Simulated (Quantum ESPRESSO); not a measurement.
**Mg2Sn (Fm-3m): zone-centre phonons**

Aim: the zone-centre modes of Mg2Sn (Fm-3m).

Main program and level: Quantum ESPRESSO 7.5; DFT LDA, scalar-relativistic, plane waves, PseudoDojo norm-conserving pseudopotentials.

The database entry behind the starting cell differs from later determinations by our own check (about 0.4 % short), so it need not match the best structure at ambient conditions.

### Step 1. Set-up

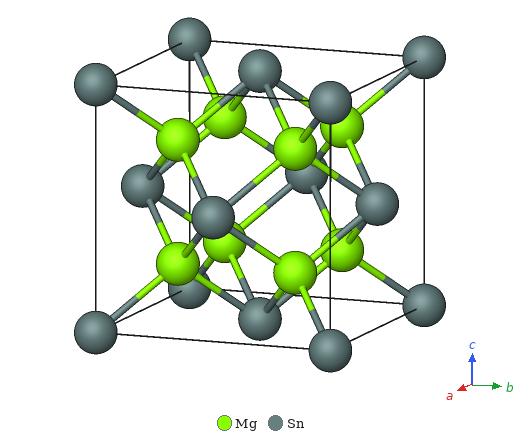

Start, viewed slightly off an axis; magnesium green, tin teal. This picture shows the conventional cell, with its axes. Some periodic images of atoms are drawn too.

### Step 2. A probe with smearing

A cheap run with smearing and empty bands tells whether the crystal has a gap, which decides between fixed occupations and smearing later on.

File probe.in:

```
 &control
    calculation='scf',
    prefix='x',
    outdir='./tmp',
    pseudo_dir='./pseudo',
    tprnfor=.true.,
    tstress=.true.,
    verbosity='high',
 /
 &system
    ibrav=0,
    nat=3,
    ntyp=2,
    ecutwfc=84.0,
    occupations='smearing',
    smearing='gaussian',
    degauss=0.01,
 /
 &electrons
    conv_thr=1.0d-07,
    mixing_beta=0.7,
    electron_maxstep=100,
 /
ATOMIC_SPECIES
 Mg     24.3050  Mg.upf
 Sn    118.7100  Sn.upf
CELL_PARAMETERS angstrom
     0.000000000    3.369500000    3.369500000
     3.369500000    0.000000000    3.369500000
     3.369500000    3.369500000    0.000000000
ATOMIC_POSITIONS crystal
 Mg     0.250000000   0.250000000   0.250000000
 Mg     0.750000000   0.750000000   0.750000000
 Sn     0.000000000   0.000000000   0.000000000
K_POINTS automatic
 6 6 6 0 0 0
```

Launch:

```sh
$ OMP_NUM_THREADS=1 mpirun -n 4 pw.x -nk 4 -in probe.in > probe.out
```

The program printed:

```text
[banners, grids, parts of the stress and lines that vanish by symmetry left out]
Program PWSCF v.7.5
     Message from routine setup:
     using ibrav=0 with symmetry is DISCOURAGED, use correct ibrav instead
[...]
kinetic-energy cutoff     =      84.0000  Ry
     charge density cutoff     =     336.0000  Ry
     scf convergence threshold =      1.0E-07
[...]
Exchange-correlation= SLA  PW   NOGX NOGC
                           (   1   4   0   0   0   0   0)
[...]
48 Sym. Ops., with inversion, found
[...]
(     0          1          0      )
                  (     0          0          1      )
[...]
( -0.0000000  1.0000000  0.0000000 )
                  ( -0.0000000  0.0000000  1.0000000 )
[...]
(     1          0         -1      )
                  (     0          0         -1      )
[...]
(    -1          1          0      )
                  (     0          1         -1      )
[...]
( -1.0000000  0.0000000 -0.0000000 )
                  ( -0.0000000  1.0000000 -0.0000000 )
[...]
number of k points=    16  Gaussian smearing, width (Ry)=  0.0100
[...]
End of self-consistent calculation
[...]
the Fermi energy is     6.9039 ev
!    total energy              =    -394.32644528 Ry
[...]
convergence has been achieved in   6 iterations
[...]
atom    1 type  1   force =     0.00000000    0.00000000   -0.00000000
     atom    2 type  1   force =    -0.00000000   -0.00000000    0.00000000
     atom    3 type  2   force =     0.00000000   -0.00000000    0.00000000
[...]
Total force =     0.000000     Total SCF correction =     0.000000
[...]
total   stress  (Ry/bohr**3)                   (kbar)     P=      -14.43
[...]
XML data file, charge density, pseudopotentials, collected wavefunctions

   JOB DONE.
```

Run time: 7.6 s. Hardware: 4 MPI ranks of Arm Neoverse V2, shared host.

This step gave:

```yaml
volume_per_atom: 25.50 Å³
pressure: -1.443 GPa
gap_on_the_k_mesh: 0 eV
```

No gap opens on this mesh, so smearing is kept; the start stands at -1.4 GPa.

### Step 3. Relaxing the cell and atoms

The relaxation runs at a cutoff a fifth above that of the response, since stress converges more slowly with the basis than frequencies do. Forces and stress are brought to rest with tight thresholds.

File relax.in:

```
 &control
    calculation='vc-relax',
    prefix='x',
    outdir='./tmp',
    pseudo_dir='./pseudo',
    tprnfor=.true.,
    tstress=.true.,
    forc_conv_thr=2.0d-05,
    etot_conv_thr=1.0d-07,
    nstep=40,
 /
 &system
    ibrav=0,
    nat=3,
    ntyp=2,
    ecutwfc=101,
    occupations='smearing',
    smearing='mv',
    degauss=0.02,
 /
 &electrons
    conv_thr=1.0d-11,
    mixing_beta=0.7,
    electron_maxstep=100,
 /
 &ions
 /
 &cell
    press_conv_thr=0.2,
 /
ATOMIC_SPECIES
 Mg     24.3050  Mg.upf
 Sn    118.7100  Sn.upf
CELL_PARAMETERS angstrom
     0.000000000    3.369500000    3.369500000
     3.369500000    0.000000000    3.369500000
     3.369500000    3.369500000    0.000000000
ATOMIC_POSITIONS crystal
 Mg     0.250000000   0.250000000   0.250000000
 Mg     0.750000000   0.750000000   0.750000000
 Sn     0.000000000   0.000000000   0.000000000
K_POINTS automatic
 10 10 10 0 0 0
```

Launch:

```sh
$ OMP_NUM_THREADS=1 mpirun -n 4 pw.x -nk 4 -in relax.in > relax.out
```

The program printed:

```text
[banners, grids, parts of the stress and lines that vanish by symmetry left out]
[banner, memory and clock lines left out]
Program PWSCF v.7.5

[...]
kinetic-energy cutoff     =     101.0000  Ry
     charge density cutoff     =     404.0000  Ry
     scf convergence threshold =      1.0E-11
[...]
energy convergence thresh.=      1.0E-07
     force convergence thresh. =      2.0E-05
     press convergence thresh. =      2.0E-01
     Exchange-correlation= SLA  PW   NOGX NOGC
                           (   1   4   0   0   0   0   0)
[...]
48 Sym. Ops., with inversion, found
[...]
number of k points=    47  Marzari-Vanderbilt smearing, width (Ry)=  0.0200
[...]
End of self-consistent calculation
[...]
the Fermi energy is     6.9235 ev
!    total energy              =    -394.32842437 Ry
[...]
convergence has been achieved in   8 iterations
[...]
atom    1 type  1   force =     0.00000000    0.00000000   -0.00000000
     atom    2 type  1   force =    -0.00000000   -0.00000000   -0.00000000
     atom    3 type  2   force =     0.00000000    0.00000000    0.00000000
     Total force =     0.000000     Total SCF correction =     0.000000
[...]
total   stress  (Ry/bohr**3)                   (kbar)     P=      -14.14
[...]
number of bfgs steps    =   0
[...]
CELL_PARAMETERS (angstrom)
[...]
ATOMIC_POSITIONS (crystal)
Mg               0.2500000000        0.2500000000        0.2500000000
Mg               0.7500000000        0.7500000000        0.7500000000
Sn               0.0000000000       -0.0000000000        0.0000000000
[...]
New effective cutoffs (rho, wfc):  405.80  101.48
[...]
End of self-consistent calculation
[...]
the Fermi energy is     6.9986 ev
!    total energy              =    -394.32874409 Ry
[...]
convergence has been achieved in   5 iterations
[...]
atom    1 type  1   force =     0.00000000   -0.00000000   -0.00000000
     atom    2 type  1   force =     0.00000000   -0.00000000   -0.00000000
     atom    3 type  2   force =     0.00000000    0.00000000    0.00000000
     Total force =     0.000000     Total SCF correction =     0.000000
[...]
total   stress  (Ry/bohr**3)                   (kbar)     P=      -11.17
[...]
number of bfgs steps    =   1
[...]
CELL_PARAMETERS (angstrom)
[...]
ATOMIC_POSITIONS (crystal)
Mg               0.2500000000        0.2500000000        0.2500000000
[...]
New effective cutoffs (rho, wfc):  408.74  102.22
[...]
End of self-consistent calculation
[...]
the Fermi energy is     7.1123 ev
!    total energy              =    -394.32907777 Ry
[...]
convergence has been achieved in   8 iterations
[...]
atom    1 type  1   force =    -0.00000000    0.00000000   -0.00000000
     atom    2 type  1   force =     0.00000000   -0.00000000    0.00000000
     atom    3 type  2   force =     0.00000000    0.00000000   -0.00000000
     Total force =     0.000000     Total SCF correction =     0.000000
[...]
total   stress  (Ry/bohr**3)                   (kbar)     P=       -6.52
[...]
number of bfgs steps    =   2
[...]
CELL_PARAMETERS (angstrom)
[...]
ATOMIC_POSITIONS (crystal)
[...]
New effective cutoffs (rho, wfc):  412.86  103.25
[...]
End of self-consistent calculation
[...]
the Fermi energy is     7.2712 ev
!    total energy              =    -394.32924001 Ry
[...]
convergence has been achieved in   8 iterations
[...]
atom    1 type  1   force =    -0.00000000    0.00000000   -0.00000000
     atom    2 type  1   force =     0.00000000   -0.00000000    0.00000000
     atom    3 type  2   force =    -0.00000000    0.00000000   -0.00000000
     Total force =     0.000000     Total SCF correction =     0.000000
[...]
total   stress  (Ry/bohr**3)                   (kbar)     P=        0.29
[...]
number of bfgs steps    =   3
[...]
CELL_PARAMETERS (angstrom)
[...]
ATOMIC_POSITIONS (crystal)
[...]
New effective cutoffs (rho, wfc):  412.68  103.20
[...]
End of self-consistent calculation
[...]
the Fermi energy is     7.2644 ev
!    total energy              =    -394.32924032 Ry
[...]
convergence has been achieved in   5 iterations
[...]
atom    1 type  1   force =     0.00000000   -0.00000000    0.00000000
     atom    2 type  1   force =    -0.00000000   -0.00000000    0.00000000
     atom    3 type  2   force =     0.00000000   -0.00000000    0.00000000
     Total force =     0.000000     Total SCF correction =     0.000000
[...]
total   stress  (Ry/bohr**3)                   (kbar)     P=       -0.01
[...]
number of bfgs steps    =   4
[...]
small trust_radius: resetting bfgs history
[...]
CELL_PARAMETERS (angstrom)
[...]
ATOMIC_POSITIONS (crystal)
[...]
New effective cutoffs (rho, wfc):  412.68  103.20
[...]
End of self-consistent calculation
[...]
the Fermi energy is     7.2645 ev
!    total energy              =    -394.32924032 Ry
[...]
convergence has been achieved in   2 iterations
[...]
atom    1 type  1   force =    -0.00000000    0.00000000   -0.00000000
     atom    2 type  1   force =     0.00000000   -0.00000000    0.00000000
     atom    3 type  2   force =     0.00000000    0.00000000    0.00000000
     Total force =     0.000000     Total SCF correction =     0.000000
[...]
total   stress  (Ry/bohr**3)                   (kbar)     P=       -0.00
[...]
bfgs converged in   6 scf cycles and   5 bfgs steps
[...]
End of BFGS Geometry Optimization
     Final enthalpy           =    -394.3292403189 Ry
     File ./tmp/x.bfgs deleted, as requested
[...]
CELL_PARAMETERS (angstrom)
[...]
ATOMIC_POSITIONS (crystal)
[...]
Mg               0.7500000000        0.7500000000        0.7500000000
Sn              -0.0000000000       -0.0000000000        0.0000000000
[...]
Final scf calculation at the relaxed structure.
[...]
kinetic-energy cutoff     =     101.0000  Ry
     charge density cutoff     =     404.0000  Ry
     scf convergence threshold =      1.0E-13
[...]
press convergence thresh. =      2.0E-01
     Exchange-correlation= SLA  PW   NOGX NOGC
                           (   1   4   0   0   0   0   0)
[...]
48 Sym. Ops., with inversion, found
[...]
number of k points=    47  Marzari-Vanderbilt smearing, width (Ry)=  0.0200
[...]
c_bands:  1 eigenvalues not converged
[...]
End of self-consistent calculation
[...]
the Fermi energy is     7.2645 ev
!    total energy              =    -394.32923493 Ry
[...]
convergence has been achieved in  10 iterations
[...]
atom    1 type  1   force =     0.00000000    0.00000000   -0.00000000
     atom    2 type  1   force =    -0.00000000   -0.00000000    0.00000000
     atom    3 type  2   force =    -0.00000000   -0.00000000   -0.00000000
     Total force =     0.000000     Total SCF correction =     0.000000
[...]
total   stress  (Ry/bohr**3)                   (kbar)     P=       -0.02
[...]
XML data file, charge density, pseudopotentials, collected wavefunctions
```

Run time: 2.4 min. Hardware: 4 MPI ranks.

Step by step:

```csv
step,energy less that of the first step (eV),largest force (eV/Å),pressure (GPa),volume (Å³)
1,0.0000,0.0000,-1.41,76.51
2,-0.0044,0.0000,-1.12,75.96
3,-0.0089,0.0000,-0.65,75.14
4,-0.0111,0.0000,0.03,74.02
5,-0.0111,0.0000,0.00,74.07
6,-0.0111,0.0000,0.00,74.07
7,-0.0110,0.0000,0.00,74.07
```

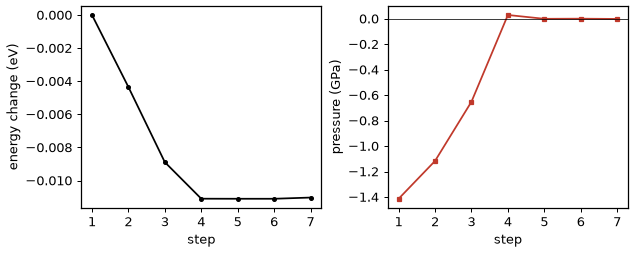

Energy and pressure along the relaxation.

```
conventional cell, symmetrised  before  after  change
                         a (Å)   6.739  6.666  -1.1 %
                         b (Å)   6.739  6.666  -1.1 %
                         c (Å)   6.739  6.666  -1.1 %
              volume (Å³/atom)   25.50  24.69  -3.2 %
```

Final coordinates:

```xyz
3
Lattice="0.0000 3.3332 3.3332 3.3332 0.0000 3.3332 3.3332 3.3332 0.0000" Properties=species:S:1:pos:R:3 pbc="T T T"
Mg    1.6666    1.6666    1.6666
Mg    4.9999    4.9999    4.9999
Sn    0.0000    0.0000    0.0000
```

The last row of the table of steps is pw.x's closing run on a basis chosen anew for the final cell, so its energy can jump.

Numbers from this step:

| Item | Value |
| --- | --- |
| volume per atom | 24.69 Å³ |
| pressure | -0.002 GPa |

The volume changes by -3.2 % from the cell with which this run began.

### Step 4. Self-consistent run for the response

The response is built on this ground state, so it is converged far tighter than an energy would need. Smearing stays on, as the first look found no gap above 0.3 eV.

File scf.in:

```
 &control
    calculation='scf',
    prefix='x',
    outdir='./tmp',
    pseudo_dir='./pseudo',
    tprnfor=.true.,
    tstress=.true.,
 /
 &system
    ibrav=0,
    nat=3,
    ntyp=2,
    ecutwfc=84.0,
    occupations='smearing',
    smearing='mv',
    degauss=0.02,
 /
 &electrons
    conv_thr=1.0d-12,
    mixing_beta=0.7,
    electron_maxstep=100,
 /
ATOMIC_SPECIES
 Mg     24.3050  Mg.upf
 Sn    118.7100  Sn.upf
CELL_PARAMETERS angstrom
     0.000000000    3.333236087    3.333236087
     3.333236087    0.000000000    3.333236087
     3.333236087    3.333236087    0.000000000
ATOMIC_POSITIONS crystal
 Mg     0.250000000   0.250000000   0.250000000
 Mg     0.750000000   0.750000000   0.750000000
 Sn     0.000000000   0.000000000   0.000000000
K_POINTS automatic
 10 10 10 0 0 0
```

Launch:

```sh
$ OMP_NUM_THREADS=1 mpirun -n 4 pw.x -nk 4 -in scf.in > scf.out
```

The program printed:

```text
[banners, grids, parts of the stress and lines that vanish by symmetry left out]
[banner, memory and clock lines left out]
Program PWSCF v.7.5

[...]
kinetic-energy cutoff     =      84.0000  Ry
     charge density cutoff     =     336.0000  Ry
     scf convergence threshold =      1.0E-12
[...]
Exchange-correlation= SLA  PW   NOGX NOGC
                           (   1   4   0   0   0   0   0)
[...]
48 Sym. Ops., with inversion, found
[...]
number of k points=    47  Marzari-Vanderbilt smearing, width (Ry)=  0.0200
[...]
End of self-consistent calculation
[...]
the Fermi energy is     7.2645 ev
!    total energy              =    -394.32916040 Ry
[...]
convergence has been achieved in   9 iterations
[...]
atom    1 type  1   force =     0.00000000    0.00000000    0.00000000
     atom    2 type  1   force =    -0.00000000    0.00000000   -0.00000000
     atom    3 type  2   force =     0.00000000    0.00000000    0.00000000
     Total force =     0.000000     Total SCF correction =     0.000000
[...]
total   stress  (Ry/bohr**3)                   (kbar)     P=       -0.15
[...]
XML data file, charge density, pseudopotentials, collected wavefunctions
```

The job ended after 27 s (4 MPI ranks).

Numbers from this step:

```
pressure : -0.015 GPa
```

The cell stands at -0.015 GPa, close enough for phonons.

[end of part 1 of 2]

[Host names and launcher messages were left out of these logs when they were recorded.]

[Logs are printed without paths, hosts, clocks, repeated set-up lines and the standing remarks that a program may print on its own settings, such as how far it seeks lower states.]

[Hosts, paths, dates, database ids (printed as entryN), source tags and the programs' standing remarks are cut or masked in the printed files.]
